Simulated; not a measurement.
# C3H4BClO3: a spread of methods and bases

How do the results and run time of C3H4BClO3 respond when the settings are drawn wide?

Computed with an electronic-structure code, Gaussian basis. Level: the settings change from run to run.

## 1. The relaxed structure

The structure was relaxed beforehand with PBE0-D4 in a triple-zeta def2 set.

SMILES `O[B-]1(Cl)OC=CC=[O+]1`, 12 atoms, charge 0, spin multiplicity 1.

Atoms are counted from 1 here; the program's logs count them from 0.

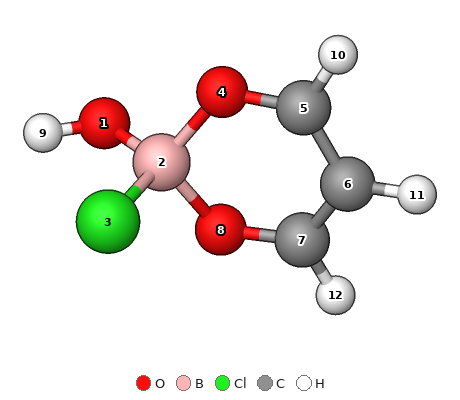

The structure; oxygen red, boron pink, chlorine green, carbon grey, hydrogen white; atoms are numbered from 1 in the order of the file.

## 2. r2SCANh/def2-SVPD

Options: charge +1, multiplicity 2, atoms shaken by 0.03 Å, D4 dispersion, high accuracy, the search for lower states set to full.

The input, in.yaml:

```yaml
crystal:
  periodic: [false, false, false]
  atoms:
    - {symbol: O, position_ang: [-1.218639, 0.429956, 2.045785]}
    - {symbol: B, position_ang: [-0.213632, 0.216220, 1.157840]}
    - {symbol: Cl, position_ang: [1.548858, 0.425151, 1.932098]}
    - {symbol: O, position_ang: [-0.308421, 1.285356, 0.023033]}
    - {symbol: C, position_ang: [0.025346, 0.983679, -1.137971]}
    - {symbol: C, position_ang: [0.371297, -0.355279, -1.555827]}
    - {symbol: C, position_ang: [0.117621, -1.360378, -0.639620]}
    - {symbol: O, position_ang: [-0.145904, -1.174709, 0.586835]}
    - {symbol: H, position_ang: [-0.926188, 0.577456, 2.936013]}
    - {symbol: H, position_ang: [0.024742, 1.822335, -1.858703]}
    - {symbol: H, position_ang: [0.611182, -0.469506, -2.542048]}
    - {symbol: H, position_ang: [0.178225, -2.391407, -0.970525]}
basis:
  gaussian: {orbitals: def2-SVPD}
total_charge: 1
magnetization: {spin_polarized: true, initial_magnetization: 1}
hamiltonian: {xc: {name: r2SCANh}, dispersion: d4}
accuracy: high
scf: {lower_state_search: full}
output: {forces: true}
```

Started as:

```console
$ dft run in.yaml --threads 4 --pin off --events-out ev --progress --plain --max-ram 11315MiB
```

The log of the run, cut to the lines that bear on the results:

```text
Functional definition: r2SCANh
  name "r2SCANh"
  cite "Bursch, Neugebauer, Ehlert & Grimme, J. Chem. Phys. 156, 134105 (2022) doi:10.1063/5.0086040"
  cite "Furness, Kaplan, Ning, Perdew & Sun, J. Phys. Chem. Lett. 11, 8208 (2020) doi:10.1021/acs.jpclett.0c02405"
  cite "Furness, Kaplan, Ning, Perdew & Sun, J. Phys. Chem. Lett. 11, 9248 (2020) doi:10.1021/acs.jpclett.0c03077"
  parent r2scan
[...]
4098 factors; integrals over basis functions are off by at most 3.9e-9 eV
[...]
mean field -22492.40876614 eV, -826.5807762533 hartree, gradient 9.7e-8 eV, S^2 0.773479; 15 other end points of the search recorded, 0 dependent functions left out
[...]
reference -22492.40877716 eV, -826.5807766585 hartree; 34, 33 occupied and 174, 175 virtual orbitals, 4098 factors
Total energy: -22492.49386447 eV, -826.5839035592 hartree
Atom 0 at    -1.218639     0.429956     2.045785 Å, force     0.109664    -0.290045    -1.016380 eV/Å
Atom 1 at    -0.213632     0.216220     1.157840 Å, force     0.066460     0.962728     1.398165 eV/Å
Atom 2 at     1.548858     0.425151     1.932098 Å, force    -0.525061    -0.287717    -0.470239 eV/Å
Atom 3 at    -0.308421     1.285356     0.023033 Å, force     0.193007    -1.147979     0.605884 eV/Å
Atom 4 at     0.025346     0.983679    -1.137971 Å, force     0.346551     0.556722    -1.036199 eV/Å
Atom 5 at     0.371297    -0.355279    -1.555827 Å, force    -1.351377     2.227210     2.725713 eV/Å
Atom 6 at     0.117621    -1.360378    -0.639620 Å, force     0.479855    -1.483665    -0.492440 eV/Å
Atom 7 at    -0.145904    -1.174709     0.586835 Å, force    -0.004932     1.074006     0.096911 eV/Å
Atom 8 at    -0.926188     0.577456     2.936013 Å, force    -0.058945     0.010676     0.803190 eV/Å
Atom 9 at     0.024742     1.822335    -1.858703 Å, force    -0.012483    -0.298880     0.039475 eV/Å
Atom 10 at     0.611182    -0.469506    -2.542048 Å, force     0.808053    -0.848369    -2.742899 eV/Å
Atom 11 at     0.178225    -2.391407    -0.970525 Å, force    -0.050791    -0.474685     0.088820 eV/Å
Dipole moment:     0.084556    -0.237883    -1.283271 e Å
```

Run time: 7.7 min. Hardware: 4 threads of Arm Neoverse V2, shared host; peak memory 2.1 GiB.

Largest force 3.770 eV/Å, ⟨S²⟩ 0.773.

## 3. PBE0-DH/def2-SVP

This run has atoms shaken by 0.08 Å, relativity set to none, high accuracy.

The input, in.yaml:

```yaml
crystal:
  periodic: [false, false, false]
  atoms:
    - {symbol: O, position_ang: [-1.215076, 0.392969, 2.138997]}
    - {symbol: B, position_ang: [-0.245859, 0.231667, 1.150679]}
    - {symbol: Cl, position_ang: [1.563067, 0.306492, 1.929199]}
    - {symbol: O, position_ang: [-0.223675, 1.273669, 0.134990]}
    - {symbol: C, position_ang: [0.128907, 0.943686, -1.247793]}
    - {symbol: C, position_ang: [0.270843, -0.174249, -1.547095]}
    - {symbol: C, position_ang: [0.144465, -1.331953, -0.662847]}
    - {symbol: O, position_ang: [-0.149691, -1.116227, 0.595883]}
    - {symbol: H, position_ang: [-0.802325, 0.635406, 2.893912]}
    - {symbol: H, position_ang: [-0.017223, 1.986150, -1.915640]}
    - {symbol: H, position_ang: [0.682234, -0.572583, -2.560918]}
    - {symbol: H, position_ang: [0.208339, -2.439761, -0.971741]}
basis:
  gaussian: {orbitals: def2-SVP}
hamiltonian: {xc: {name: PBE0-DH}, pseudopotentials: {relativity: none}}
accuracy: high
```

Launched as before.

The log of the run, cut to the lines that bear on the results:

```text
Functional definition: PBE0-DH
  name "PBE0-DH"
  cite "Brémond & Adamo, J. Chem. Phys. 135, 024106 (2011) doi:10.1063/1.3604569"
  cite "Perdew, Burke & Ernzerhof, Phys. Rev. Lett. 77, 3865 (1996) doi:10.1103/PhysRevLett.77.3865"
[...]
3197 factors; integrals over basis functions are off by at most 9.6e-9 eV
[...]
mean field -22483.07804437 eV, -826.2378785531 hartree, gradient 3.2e-8 eV, S^2 0.000000; 0 other end points of the search recorded, 0 dependent functions left out
12 core orbitals not correlated: weight in the atoms' cores, before any rotation towards them, 1.000 or more for the frozen orbitals, at most 0.000 for the correlated occupied ones
reference -22483.07804608 eV, -826.2378786159 hartree; 22, 22 occupied and 102, 102 virtual orbitals, 3197 factors
second order -39.27367017 eV of doubles, -0.00000000 eV of singles
Total energy: -22487.98725485 eV, -826.4182887106 hartree
```

It took 12 s on 4 threads of Arm Neoverse V2, shared host; peak memory 0.74 GiB.

## 4. PBE0/def2-TZVPD

This run has D3(BJ) with three-body dispersion, high accuracy, the search for lower states set to light.

The input, in.yaml:

```yaml
crystal:
  periodic: [false, false, false]
  atoms:
    - {symbol: O, position_ang: [-1.223928, 0.382912, 2.064280]}
    - {symbol: B, position_ang: [-0.162728, 0.237747, 1.189599]}
    - {symbol: Cl, position_ang: [1.527023, 0.440066, 1.927391]}
    - {symbol: O, position_ang: [-0.277781, 1.254247, 0.064668]}
    - {symbol: C, position_ang: [0.041973, 0.972377, -1.132261]}
    - {symbol: C, position_ang: [0.339760, -0.306365, -1.566773]}
    - {symbol: C, position_ang: [0.115504, -1.330670, -0.664769]}
    - {symbol: O, position_ang: [-0.200663, -1.142938, 0.551253]}
    - {symbol: H, position_ang: [-0.939696, 0.560234, 2.960438]}
    - {symbol: H, position_ang: [0.024756, 1.814249, -1.824601]}
    - {symbol: H, position_ang: [0.596699, -0.506816, -2.594967]}
    - {symbol: H, position_ang: [0.159101, -2.375064, -0.974249]}
basis:
  gaussian: {orbitals: def2-TZVPD}
hamiltonian: {xc: {name: PBE0}, dispersion: d3bjatm}
accuracy: high
scf: {lower_state_search: light}
output: {forces: true}
```

The command is unchanged.

The log of the run, cut to the lines that bear on the results:

```text
Functional definition: PBE0
  name "PBE0"
  cite "Adamo & Barone, J. Chem. Phys. 110, 6158 (1999) doi:10.1063/1.478522"
  cite "Perdew, Burke & Ernzerhof, Phys. Rev. Lett. 77, 3865 (1996) doi:10.1103/PhysRevLett.77.3865"
  parent pbe
[...]
5655 factors; integrals over basis functions are off by at most 4.0e-9 eV
[...]
mean field -22508.84210769 eV, -827.1846904164 hartree, gradient 9.5e-8 eV, S^2 0.000000; 0 other end points of the search recorded, 0 dependent functions left out
[...]
reference -22508.84211205 eV, -827.1846905767 hartree; 34, 34 occupied and 316, 316 virtual orbitals, 5655 factors
Total energy: -22509.12287900 eV, -827.1950085717 hartree
Atom 0 at    -1.223928     0.382912     2.064280 Å, force    -0.013377     0.002627     0.019305 eV/Å
Atom 1 at    -0.162728     0.237747     1.189599 Å, force     0.009317    -0.007058    -0.036479 eV/Å
Atom 2 at     1.527023     0.440066     1.927391 Å, force     0.010639     0.001931     0.007880 eV/Å
Atom 3 at    -0.277781     1.254247     0.064668 Å, force    -0.004813    -0.000665     0.014793 eV/Å
Atom 4 at     0.041973     0.972377    -1.132261 Å, force     0.008518     0.013835    -0.024383 eV/Å
Atom 5 at     0.339760    -0.306365    -1.566773 Å, force    -0.009250     0.000193     0.003071 eV/Å
Atom 6 at     0.115504    -1.330670    -0.664769 Å, force     0.015917    -0.021288    -0.015199 eV/Å
Atom 7 at    -0.200663    -1.142938     0.551253 Å, force    -0.007318     0.006504     0.012735 eV/Å
Atom 8 at    -0.939696     0.560234     2.960438 Å, force    -0.007275     0.003235     0.015921 eV/Å
Atom 9 at     0.024756     1.814249    -1.824601 Å, force    -0.001300    -0.002315     0.001843 eV/Å
Atom 10 at     0.596699    -0.506816    -2.594967 Å, force     0.002827     0.000146     0.000165 eV/Å
Atom 11 at     0.159101    -2.375064    -0.974249 Å, force    -0.003883     0.002856     0.000347 eV/Å
Dipole moment:    -0.012207    -0.197952    -0.953240 e Å
```

It took 67 s on 4 threads of Arm Neoverse V2, shared host; peak memory 4.5 GiB.

Largest force 0.038 eV/Å, dipole 4.68 D.

## 5. r2SCANh/cc-pVDZ

Edit in.yaml of step 4 so:

```diff
@@ -16,6 +16,4 @@
 basis:
-  gaussian: {orbitals: def2-TZVPD}
-hamiltonian: {xc: {name: PBE0}, dispersion: d3bjatm}
-accuracy: high
-scf: {lower_state_search: light}
+  gaussian: {orbitals: cc-pVDZ}
+hamiltonian: {xc: {name: r2SCANh}}
 output: {forces: true}
```

Launched as before.

The log of the run, cut to the lines that bear on the results:

```text
Functional definition: r2SCANh
  name "r2SCANh"
  cite "Bursch, Neugebauer, Ehlert & Grimme, J. Chem. Phys. 156, 134105 (2022) doi:10.1063/5.0086040"
  cite "Furness, Kaplan, Ning, Perdew & Sun, J. Phys. Chem. Lett. 11, 8208 (2020) doi:10.1021/acs.jpclett.0c02405"
  cite "Furness, Kaplan, Ning, Perdew & Sun, J. Phys. Chem. Lett. 11, 9248 (2020) doi:10.1021/acs.jpclett.0c03077"
  parent r2scan
[...]
1277 factors; integrals over basis functions are off by at most 9.7e-4 eV
[...]
mean field -22514.00615618 eV, -827.3744656980 hartree, gradient 3.4e-5 eV, S^2 0.000000; 0 other end points of the search recorded, 0 dependent functions left out
[...]
reference -22514.00616524 eV, -827.3744660312 hartree; 34, 34 occupied and 102, 102 virtual orbitals, 1277 factors
Total energy: -22514.00616524 eV, -827.3744660312 hartree
[...]
Atom 2 at     1.527023     0.440066     1.927391 Å, force     0.150495     0.010495     0.028515 eV/Å
Atom 3 at    -0.277781     1.254247     0.064668 Å, force    -0.162711     0.318890     0.359673 eV/Å
Atom 4 at     0.041973     0.972377    -1.132261 Å, force     0.067372     0.020753    -0.244273 eV/Å
Atom 5 at     0.339760    -0.306365    -1.566773 Å, force     0.087600    -0.025632    -0.136035 eV/Å
Atom 6 at     0.115504    -1.330670    -0.664769 Å, force     0.077953    -0.109803    -0.216922 eV/Å
Atom 7 at    -0.200663    -1.142938     0.551253 Å, force    -0.149078    -0.162108     0.457544 eV/Å
Atom 8 at    -0.939696     0.560234     2.960438 Å, force     0.117002     0.032854     0.160708 eV/Å
Atom 9 at     0.024756     1.814249    -1.824601 Å, force    -0.008062     0.215066    -0.158958 eV/Å
Atom 10 at     0.596699    -0.506816    -2.594967 Å, force     0.063365    -0.052303    -0.267854 eV/Å
Atom 11 at     0.159101    -2.375064    -0.974249 Å, force     0.004838    -0.259989    -0.063230 eV/Å
Dipole moment:    -0.053857    -0.189768    -0.905039 e Å
```

Wall time 4.8 s (4 threads of Arm Neoverse V2, shared host); peak memory 0.39 GiB.

Largest force 0.508 eV/Å, dipole 4.45 D.

## 6. PBEsol/6-31G

Set apart from the defaults: charge -1, multiplicity 2, restricted open-shell orbitals, atoms shaken by 0.15 Å, finite nuclei, D4 dispersion.

The input, in.yaml:

```yaml
crystal:
  periodic: [false, false, false]
  atoms:
    - {symbol: O, position_ang: [-1.060379, 0.266078, 2.147644]}
    - {symbol: B, position_ang: [-0.227244, 0.185541, 1.254216]}
    - {symbol: Cl, position_ang: [1.814525, 0.293153, 2.053494]}
    - {symbol: O, position_ang: [-0.391126, 1.129460, 0.164131]}
    - {symbol: C, position_ang: [0.114128, 0.829431, -0.995478]}
    - {symbol: C, position_ang: [0.459032, -0.291069, -1.883513]}
    - {symbol: C, position_ang: [0.080364, -1.251320, -0.661150]}
    - {symbol: O, position_ang: [-0.144385, -1.200597, 0.597467]}
    - {symbol: H, position_ang: [-0.946659, 0.746556, 2.760279]}
    - {symbol: H, position_ang: [0.290377, 1.656353, -1.990591]}
    - {symbol: H, position_ang: [0.686665, -0.588154, -2.499278]}
    - {symbol: H, position_ang: [0.050796, -2.293257, -0.932923]}
basis:
  gaussian: {orbitals: 6-31G, nuclear_model: gaussian}
total_charge: -1
magnetization: {spin_polarized: false, initial_magnetization: 1}
hamiltonian: {xc: {name: PBEsol}, dispersion: d4}
output: {forces: true}
```

The command is unchanged.

The log of the run, cut to the lines that bear on the results:

```text
Functional definition: PBEsol
  name "PBEsol"
  cite "Perdew et al., Phys. Rev. Lett. 100, 136406 (2008) doi:10.1103/PhysRevLett.100.136406"
  cite "Perdew, Burke & Ernzerhof, Phys. Rev. Lett. 77, 3865 (1996) doi:10.1103/PhysRevLett.77.3865"
  parent pbesol
[...]
1000 factors; integrals over basis functions are off by at most 4.3e-4 eV
[...]
mean field -22432.30912642 eV, -824.3721552308 hartree, gradient 4.6e-5 eV, S^2 0.750000; 1 other end points of the search recorded, 0 dependent functions left out
[...]
reference -22432.30915813 eV, -824.3721563960 hartree; 35, 34 occupied and 49, 50 virtual orbitals, 1000 factors
Total energy: -22432.43750906 eV, -824.3768732056 hartree
Atom 0 at    -1.060379     0.266078     2.147644 Å, force    -8.152154    -9.830403    -6.293329 eV/Å
Atom 1 at    -0.227244     0.185541     1.254216 Å, force     6.464665    -2.898200    -7.286364 eV/Å
Atom 2 at     1.814525     0.293153     2.053494 Å, force    -0.676592     0.360222    -0.089108 eV/Å
Atom 3 at    -0.391126     1.129460     0.164131 Å, force    -0.511291     0.520549     1.297397 eV/Å
Atom 4 at     0.114128     0.829431    -0.995478 Å, force     3.957336     3.385188   -12.648873 eV/Å
Atom 5 at     0.459032    -0.291069    -1.883513 Å, force   -17.000572    15.588427    48.399021 eV/Å
Atom 6 at     0.080364    -1.251320    -0.661150 Å, force     2.075541    -3.394561    -8.410874 eV/Å
Atom 7 at    -0.144385    -1.200597     0.597467 Å, force    -0.795574     2.615081     4.601532 eV/Å
Atom 8 at    -0.946659     0.746556     2.760279 Å, force     1.941718    11.017565    14.730865 eV/Å
Atom 9 at     0.290377     1.656353    -1.990591 Å, force    -0.929850     0.443030     3.630010 eV/Å
Atom 10 at     0.686665    -0.588154    -2.499278 Å, force    13.588681   -16.584119   -37.273636 eV/Å
Atom 11 at     0.050796    -2.293257    -0.932923 Å, force     0.038091    -1.222777    -0.656642 eV/Å
Dipole moment:    -0.433362     0.070968    -0.038342 e Å
```

Run time: 2.6 s. Hardware: 4 threads of Arm Neoverse V2, shared host.

Largest force 53.614 eV/Å.

(Part 1 of 2 ends here.)
